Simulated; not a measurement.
# A workflow on NH (imidogen)

We compute a series of 72 runs (UHF/STO-3G, UHF/3-21G, UHF/6-31G*, UB3LYP/6-31G*, UPBE/def2-SVP, UMP2/6-31G*, UCCSD(T)/cc-pVDZ, UCCSD/cc-pVDZ, and more) of HN. 

The calculation is run with an electronic-structure code.

**What is known from experiment.**

Q: What is the bond length?
A: The isotope-independent Born–Oppenheimer equilibrium distance is 103.606721 ± 0.000013 pm, derived from a Dunham analysis of rotational and ro-vibrational data for NH, ¹⁵NH, ND and ¹⁵ND [1].

Q: What are the rotational constants of ¹⁵ND?
A: Millimetre and submillimetre-wave spectroscopy of a discharge in ¹⁵N₂, D₂ and argon, in a cell cooled by liquid nitrogen, gives B₀ = 261083.4809 ± 0.0096 MHz and B₁ = 253597.797 ± 0.024 MHz, with 1σ statistical errors [1]. Zero-point motion places B₀ about 1.4 % below the equilibrium constant, as half the step from B₀ to B₁ shows.

Q: How large is the spin-spin splitting?
A: For ¹⁵ND in v = 0, the same spectra give the electron spin-spin parameter λ₀ = 27544.852 ± 0.022 MHz [1]; the zero-field splitting D is 2λ.

Q: What are the hyperfine constants?
A: In v = 0 of ¹⁵ND, the Fermi contact constants b_F are −26.519 ± 0.020 MHz for ¹⁵N and −10.062 ± 0.021 MHz for D, and the dipolar constants c are 95.154 ± 0.056 MHz and 14.236 ± 0.078 MHz [1]. The deuterium quadrupole coupling eQq is 0.271 ± 0.093 MHz [1], so its 1σ error is about a third of the value.

Q: Where does NH emit?
A: A peak at 336.0 nm in the optical emission of an Ar/H₂/N₂ hollow cathode discharge is attributed, with reference to earlier work, to the A ³Π–X ³Σ⁻ band [2]. It is the position of an emission band, not a vertical excitation energy.

Sources

[1] "The rotational spectrum of $^{15}$ND. Isotopic-independent Dunham-type analysis of the imidogen radical" (2018, arXiv:1811.02370)
[2] "Generation of Ammonia in a Pulsed Hollow Cathode Discharge Operated in an Ar/H2/N2 Gas Mixture Detected by Fourier Transform Infrared" (2024, doi:10.1021/acssuschemeng.4c08054)

The runs below aren't set against these values.

## 1. The system as given

NH has 2 atoms, charge 0, and is taken as a triplet. As SMILES, `[NH]`. The bond length is the measured one. The run starts from this shape.

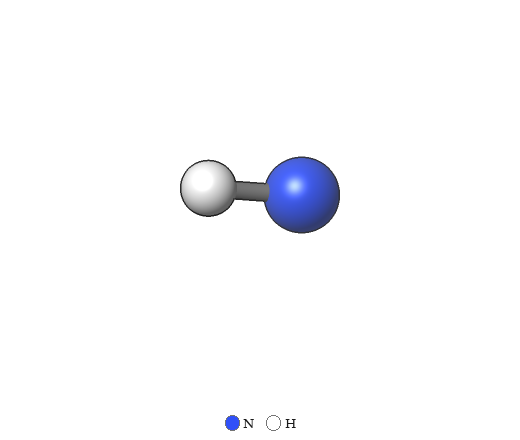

The structure, seen from a chosen angle (nitrogen blue, hydrogen white).

## 2. A structure relaxation at UHF/STO-3G (run 1)

input.yaml

```yaml
basis:
  gaussian: {orbitals: STO-3G}
crystal:
  periodic: [false, false, false]
  atoms:
    - {symbol: "N", position_ang: [0.000000, 0.000000, 0.000000]}
    - {symbol: H, position_ang: [0.000000, 0.000000, 1.036210]}
magnetization: {spin_polarized: true, initial_magnetization: 2}
hamiltonian: {xc: hf}
relax: {f_tol: 0.002}
output: {orbitals: {seedname: orbitals}}
```

Run with:

```bash
$ dft run input.yaml --threads 1 --pin off --max-ram 3480MiB --events-out events.jsonl --progress --plain --runs-dir runs
```

Output:

```text
Warning: RAYON_NUM_THREADS=1 ignored (pool sized by the plan → 1); use --threads N
The last accepted step is kept in runs//last_step.txt (removed where the run ends without a failure and the disk answers)
[... 37 lines left out ...]
Total energy: -1476.59278797 eV, -54.2637840875 hartree
[... 2 lines left out ...]
Dipole moment:    -0.000000    -0.000000     0.263064 e Å
```

Wall time 0.26 s (1 thread of Arm Neoverse V2, shared host).

Step by step:

| step | energy from the first frame kept (eV) | largest force (eV/Å) |
| --- | --- | --- |
| 1 | 0.0000 | 2.3412 |
| 2 | -0.0511 | 0.1403 |
| 3 | -0.0514 | 0.0077 |
| 4 | -0.0514 | 0.0000 |

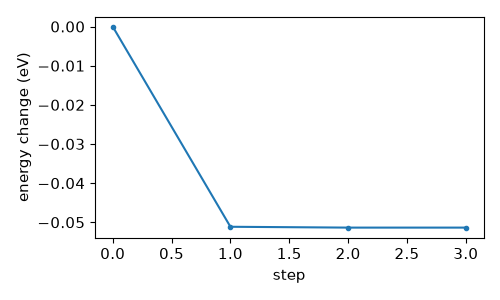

Energy along the run.

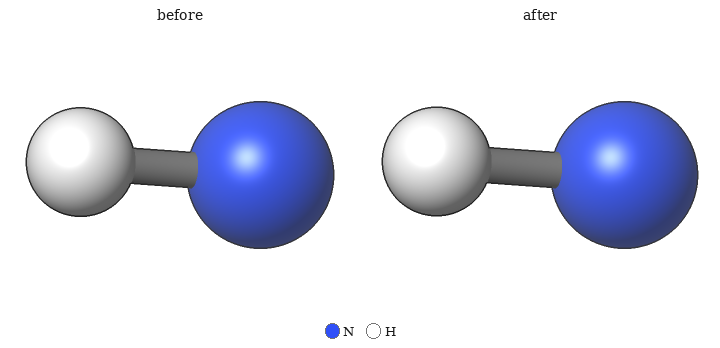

Before and after, at one scale.

After the run. Bond lengths: N1–H2 1.082 Å.

## 3. The harmonic vibrations at UHF/STO-3G (run 2)

in.yaml

```yaml
basis:
  gaussian:
    orbitals: STO-3G
crystal:
  periodic: [false, false, false]
  atoms:
    - {symbol: "N", position_ang: [-0.000000, -0.000000, -0.022846]}
    - {symbol: H, position_ang: [0.000000, 0.000000, 1.059056]}
magnetization:
  spin_polarized: true
  initial_magnetization: 2
hamiltonian:
  xc: hf
phonons:
  temperatures:
    t_min: 298.15
    t_max: 298.15
    t_step: 1
```

Run with:

```bash
$ dft run in.yaml --threads 1 --pin off --max-ram 3480MiB --events-out events.jsonl --progress --plain --runs-dir runs
```

Output:

```text
Warning: RAYON_NUM_THREADS=1 ignored (pool sized by the plan → 1); use --threads N
[... 76 lines left out ...]
Total energy: -1476.59278797 eV, -54.2637840875 hartree
[... 2 lines left out ...]
Dipole moment:    -0.000000     0.000000     0.263065 e Å
Vibrations: 3620.44 cm⁻¹, zero-point energy 0.224438 eV
```

Run time: 0.24 s. Hardware: 1 thread of Arm Neoverse V2, shared host.

Runs 3 to 4 aren't shown in full; the table further down has their settings and results.

## 4. A structure relaxation at UHF/3-21G (run 5)

in.yaml

```yaml
crystal:
  periodic: [false, false, false]
  atoms:
    - symbol: N
      position_ang: [0.000000, 0.000000, 0.000000]
    - symbol: H
      position_ang: [0.000000, 0.000000, 1.036210]
basis:
  gaussian:
    orbitals: 3-21G.json
magnetization:
  spin_polarized: true
  initial_magnetization: 2
relax:
  f_tol: 0.002
output: {orbitals: {seedname: orbitals}}
hamiltonian:
  xc: hf
```

The basis set 3-21G is read from a file made from the Basis Set Exchange's data (not shown).

Run with:

```bash
$ dft run in.yaml --threads 1 --pin off --max-ram 3480MiB --events-out events.jsonl --progress --plain --runs-dir runs
```

Output, shortened:

```text
Warning: RAYON_NUM_THREADS=1 ignored (pool sized by the plan → 1); use --threads N
[... 1 set-up line as earlier in the session ...]
[... 37 lines left out ...]
Total energy: -1487.35379066 eV, -54.6592436420 hartree
[... 2 lines left out ...]
Dipole moment:     0.000000     0.000000     0.369624 e Å
```

Run time: 0.32 s. Hardware: 1 thread of Arm Neoverse V2, shared host.

Steps, from the record of the run:

```
step  energy from the first frame kept (eV)  largest force (eV/Å)
   1                                 0.0000                0.3598
   2                                -0.0016                0.1222
   3                                -0.0018                0.0031
   4                                -0.0018                0.0002
```

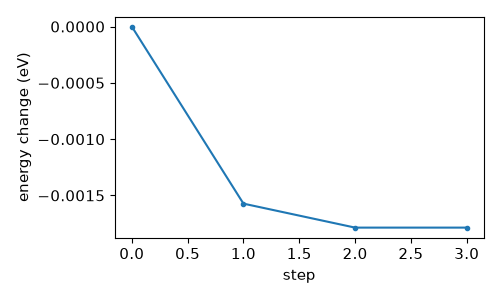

Energy along the run.

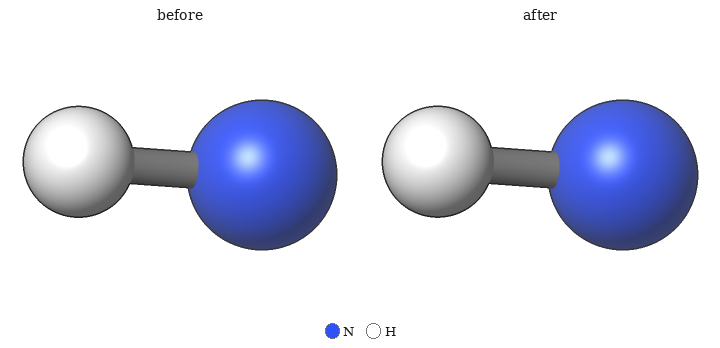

Before and after, at one scale.

After the run. Bond lengths: N1–H2 1.046 Å.

Runs 6 to 71 aren't shown in full; the table further down has their settings and results.

## 5. The doublet cation: a structure relaxation at UMP2/aug-cc-pVDZ (run 72)

molecule.yaml

```yaml
crystal:
  periodic: [false, false, false]
  atoms:
    - {symbol: "N", position_ang: [-0.000000, 0.000000, -0.002961]}
    - {symbol: H, position_ang: [0.000000, -0.000000, 1.039171]}
basis:
  gaussian:
    orbitals: aug-cc-pVDZ
total_charge: 1
magnetization:
  spin_polarized: true
  initial_magnetization: 1
relax: {}
correlation:
  method: mp2
```

Run with:

```bash
$ dft run molecule.yaml --threads 1 --pin off --max-ram 3480MiB --events-out events.jsonl --progress --plain --runs-dir runs
```

Output:

```text
Warning: RAYON_NUM_THREADS=1 ignored (pool sized by the plan → 1); use --threads N
[... 1 set-up line as earlier in the session ...]
[... 22 lines left out ...]
1 core orbitals not correlated: weight in the atoms' cores, before any rotation towards them, 1.000 or more for the frozen orbitals, at most 0.000 for the correlated occupied ones
[... 24 lines left out ...]
1 core orbitals not correlated: weight in the atoms' cores, before any rotation towards them, 1.000 or more for the frozen orbitals, at most 0.000 for the correlated occupied ones
[... 16 lines left out ...]
Dipole moment:    -0.007923     0.000000     0.350828 e Å
Checks for a lower state left out: cluster_reference
```

Wall time 1.4 s (1 thread of Arm Neoverse V2, shared host).

Steps, from the record of the run:

```
step  energy from the first frame kept (eV)  largest force (eV/Å)
   1                                 0.0000                1.1364
   2                                -0.0154                0.3438
   3                                -0.0171                0.0218
   4                                -0.0171                0.0112
   5                                -0.0171                0.0000
```

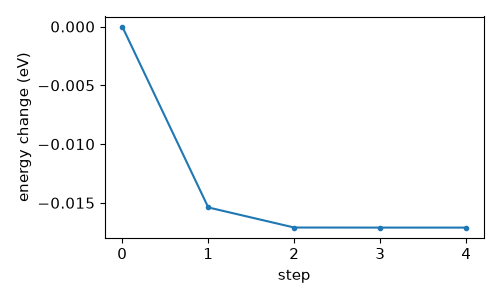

Energy along the run.

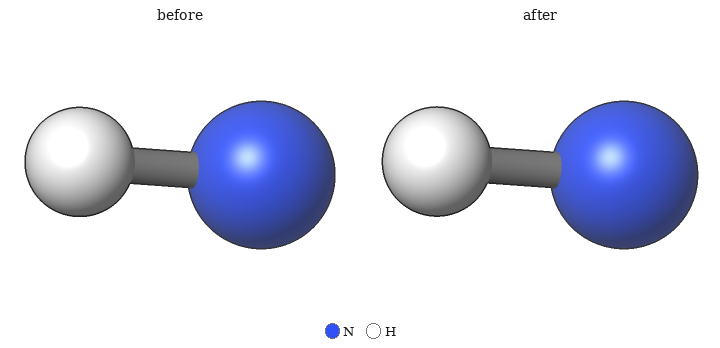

Before and after, at one scale.

After the run. Bond lengths: N1–H2 1.073 Å.

## 6. The series

```
run                                level         task  walk f tol  partner  energy (Eh)   ⟨S²⟩  wall time
  1                           UHF/STO-3G     optimise       0.002     base   -54.263784  2.015     0.26 s
  2                           UHF/STO-3G  frequencies           –     base   -54.263784  2.015     0.24 s
  3                           UHF/STO-3G       energy           –   cation   -53.840607  1.195     0.06 s
  4                           UHF/STO-3G     optimise           –   cation   -53.842941  1.194      0.3 s
  5                            UHF/3-21G     optimise       0.002     base   -54.659244  2.012     0.32 s
  6                            UHF/3-21G  frequencies           –     base   -54.659244  2.012     0.34 s
  7                            UHF/3-21G       energy           –   cation   -54.196814  1.193     0.08 s
  8                            UHF/3-21G     optimise           –   cation   -54.197017  1.197     0.34 s
  9     UHF/6-31G* (Cartesian functions)     optimise       0.002     base   -54.959425  2.014     0.48 s
 10     UHF/6-31G* (Cartesian functions)  frequencies           –     base   -54.959425  2.014     0.52 s
 11     UHF/6-31G* (Cartesian functions)       energy           –   cation   -54.493719  1.196     0.08 s
 12     UHF/6-31G* (Cartesian functions)     optimise           –   cation   -54.494180  1.202     0.42 s
 13  UB3LYP/6-31G* (Cartesian functions)     optimise       0.002     base   -55.219439  2.005      1.1 s
 14  UB3LYP/6-31G* (Cartesian functions)  frequencies           –     base   -55.219439  2.005      1.8 s
 15  UB3LYP/6-31G* (Cartesian functions)       energy           –   cation   -54.721218  0.989      0.4 s
 16  UB3LYP/6-31G* (Cartesian functions)     optimise           –   cation   -54.721840  0.996      1.4 s
 17                        UPBE/def2-SVP     optimise       0.002     base   -55.102222  2.005      1.1 s
 18                        UPBE/def2-SVP  frequencies           –     base   -55.102222  2.005      1.8 s
 19                        UPBE/def2-SVP       energy           –   cation   -54.604738  1.133     0.44 s
 20                        UPBE/def2-SVP     optimise           –   cation   -54.605716  1.139      1.5 s
 21    UMP2/6-31G* (Cartesian functions)     optimise       0.002     base   -55.058778  2.014     0.36 s
 22    UMP2/6-31G* (Cartesian functions)  frequencies           –     base   -55.058778  2.014     0.68 s
 23    UMP2/6-31G* (Cartesian functions)       energy           –   cation   -54.567046  1.200      0.1 s
 24    UMP2/6-31G* (Cartesian functions)     optimise           –   cation   -54.567476  1.206     0.54 s
 25                     UCCSD(T)/cc-pVDZ     optimise       0.002     base   -55.091595  2.015      1.9 s
 26                     UCCSD(T)/cc-pVDZ  frequencies           –     base   -55.091595  2.015      4.5 s
 27                     UCCSD(T)/cc-pVDZ       energy           –   cation   -54.611742  1.213     0.42 s
 28                     UCCSD(T)/cc-pVDZ     optimise           –   cation   -54.612205  1.219      2.4 s
 29                        UCCSD/cc-pVDZ     optimise       0.002     base   -55.090042  2.014      1.6 s
 30                        UCCSD/cc-pVDZ  frequencies           –     base   -55.090042  2.014      3.6 s
 31                        UCCSD/cc-pVDZ       energy           –   cation   -54.609850  1.212     0.36 s
 32                        UCCSD/cc-pVDZ     optimise           –   cation   -54.610328  1.219      2.1 s
 33                  U-wB97X-V/def2-TZVP     optimise       0.002     base   -55.221015  2.006      4.5 s
 34                  U-wB97X-V/def2-TZVP  frequencies           –     base   -55.221015  2.006        9 s
 35                  U-wB97X-V/def2-TZVP       energy           –   cation   -54.725864  0.886      2.9 s
 36                  U-wB97X-V/def2-TZVP     optimise           –   cation   -54.726769  0.897       13 s
 37                        UBLYP/cc-pVTZ     optimise       0.002     base   -55.225633  2.004      1.7 s
 38                        UBLYP/cc-pVTZ  frequencies           –     base   -55.225633  2.004      2.6 s
 39                        UBLYP/cc-pVTZ       energy           –   cation   -54.731848  1.015     0.88 s
 40                        UBLYP/cc-pVTZ     optimise           –   cation   -54.732816  1.025      2.8 s
 41                UPBE-D3(BJ)/def2-TZVP     optimise       0.002     base   -55.171598  2.005      1.6 s
 42                UPBE-D3(BJ)/def2-TZVP  frequencies           –     base   -55.171598  2.005      2.6 s
 43                UPBE-D3(BJ)/def2-TZVP       energy           –   cation   -54.670070  1.103     0.74 s
 44                UPBE-D3(BJ)/def2-TZVP     optimise           –   cation   -54.671129  1.112      2.5 s
 45                         UMP2/cc-pVTZ     optimise       0.002     base   -55.117975  2.015     0.86 s
 46                         UMP2/cc-pVTZ  frequencies           –     base   -55.117975  2.015      2.2 s
 47                         UMP2/cc-pVTZ       energy           –   cation   -54.617190  1.232     0.24 s
 48                         UMP2/cc-pVTZ     optimise           –   cation   -54.617917  1.240      1.1 s
 49                    UPBE0/aug-cc-pVTZ     optimise       0.002     base   -55.179325  2.006      2.5 s
 50                    UPBE0/aug-cc-pVTZ  frequencies           –     base   -55.179325  2.006      5.1 s
 51                    UPBE0/aug-cc-pVTZ       energy           –   cation   -54.678039  1.123      1.4 s
 52                    UPBE0/aug-cc-pVTZ     optimise           –   cation   -54.679086  1.131      4.5 s
 53                   UCCSD(T)/def2-TZVP     optimise       0.002     base   -55.138904  2.016      7.8 s
 54                   UCCSD(T)/def2-TZVP  frequencies           –     base   -55.138904  2.016       24 s
 55                   UCCSD(T)/def2-TZVP       energy           –   cation   -54.646992  1.236     0.92 s
 56                   UCCSD(T)/def2-TZVP     optimise           –   cation   -54.647649  1.243      9.9 s
 57                  UB3LYP-D4/def2-TZVP     optimise       0.002     base   -55.244999  2.006      1.4 s
 58                  UB3LYP-D4/def2-TZVP  frequencies           –     base   -55.244999  2.006      2.8 s
 59                  UB3LYP-D4/def2-TZVP       energy           –   cation   -54.743770  1.019     0.83 s
 60                  UB3LYP-D4/def2-TZVP     optimise           –   cation   -54.744739  1.029      2.7 s
 61                      UB2PLYP/cc-pVTZ     optimise       0.002     base   -55.199452  2.008     0.99 s
 62                      UB2PLYP/cc-pVTZ  frequencies           –     base   -55.199452  2.008       11 s
 63                      UB2PLYP/cc-pVTZ       energy           –   cation   -54.703503  1.103     0.81 s
 64                      UB2PLYP/cc-pVTZ     optimise           –   cation   -54.704348  1.112      5.7 s
 65                          UHF/cc-pVTZ     optimise       0.002     base   -54.981397  2.015     0.62 s
 66                          UHF/cc-pVTZ  frequencies           –     base   -54.981397  2.015      0.8 s
 67                          UHF/cc-pVTZ       energy           –   cation   -54.517708  1.230     0.18 s
 68                          UHF/cc-pVTZ     optimise           –   cation   -54.518491  1.237     0.68 s
 69                     UMP2/aug-cc-pVDZ     optimise       0.002     base   -55.082569  2.016     0.79 s
 70                     UMP2/aug-cc-pVDZ  frequencies           –     base   -55.082569  2.016      1.9 s
 71                     UMP2/aug-cc-pVDZ       energy           –   cation   -54.583977  1.214     0.22 s
 72                     UMP2/aug-cc-pVDZ     optimise           –   cation   -54.584606  1.221      1.4 s
```

## 7. What came out

| quantity | value |
| --- | --- |
| doublet cation, run 72: total energy at the end | -54.58461 Eh |
| doublet cation, run 72: correlation energy (1 core orbital frozen) | -77.8 mEh |
| doublet cation, run 72: bond length | 1.073 Å |
| doublet cation, run 72: ⟨S²⟩ of the reference determinant | 1.221 |
| vertical ionisation energy (to the doublet cation), UB3LYP/6-31G* | 13.557 eV |
| vertical ionisation energy (to the doublet cation), UCCSD(T)/cc-pVDZ | 13.057 eV |
| vertical ionisation energy (to the doublet cation), UBLYP/cc-pVTZ | 13.437 eV |
| adiabatic ionisation energy (to the doublet cation, no zero-point term), UHF/STO-3G | 11.452 eV |
| adiabatic ionisation energy (to the doublet cation, no zero-point term), UHF/3-21G | 12.578 eV |
| adiabatic ionisation energy (to the doublet cation, no zero-point term), UMP2/6-31G* | 13.369 eV |
| adiabatic ionisation energy (to the doublet cation, no zero-point term), UHF/cc-pVTZ | 12.596 eV |
| adiabatic ionisation energy (to the doublet cation, no zero-point term), UMP2/aug-cc-pVDZ | 13.550 eV |

In words: At UB3LYP/6-31G*: removing an electron at fixed nuclei costs 13.56 eV (1308 kJ/mol). Its partner is spin-contaminated (⟨S²⟩ = 0.99 against 0.75), so the difference is in doubt. At UCCSD(T)/cc-pVDZ: removing an electron at fixed nuclei costs 13.06 eV (1260 kJ/mol). Its partner is spin-contaminated (⟨S²⟩ = 1.21 against 0.75), so the difference is in doubt. At UBLYP/cc-pVTZ: the vertical ionisation energy comes to 13.44 eV (310 kcal/mol). Its partner is spin-contaminated (⟨S²⟩ = 1.02 against 0.75), so the difference is in doubt. Totals of different functionals can't be ranked against each other. In runs 1, 2, 3, 4 the basis is minimal, so the values are rough. Spin contamination of the reference: run 56 ⟨S²⟩ = 1.24, run 48 ⟨S²⟩ = 1.24, run 68 ⟨S²⟩ = 1.24, run 55 ⟨S²⟩ = 1.24, run 47 ⟨S²⟩ = 1.23, run 67 ⟨S²⟩ = 1.23 (the largest). All runs together took 2.8 min, the longest 24 s.
